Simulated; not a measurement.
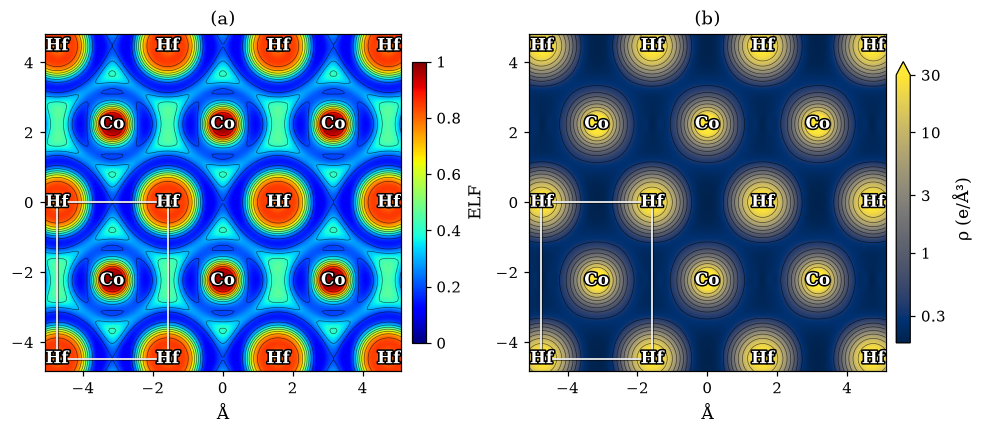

Figure 1: HfCo. (a) ELF; (b) valence electron density on the (011̄) plane of the conventional cell.

Space group Pm-3m; computed without spin polarisation.

Theory: DFT PBE, scalar-relativistic, plane waves, PAW.

In a PAW calculation such maps are meaningful between the atoms, not at the nuclei.

**What does the map show?**

Atoms in the plane: Hf and Co. Hf–Co (2.74 Å): the density is about 0.28 e/Å³ at the midpoint; the ELF is about 0.25 at the midpoint: no localised pair shows between them. Between the atoms the lowest density in this plane is 0.18 e/Å³. The features right at Hf and Co lie inside the PAW spheres, where the map follows smoothed inner orbitals and isn't to be read closely.

**Metal or insulator at this level of theory?**

It is gapless in this calculation (a metal or semimetal).

Cost: the PBE single point behind this (2 atoms in its input) needed 7 s of wall time on one thread of Arm Neoverse V1, with a peak memory of 0.38 GiB. The host was shared, so the time is rough. The program was a development build.
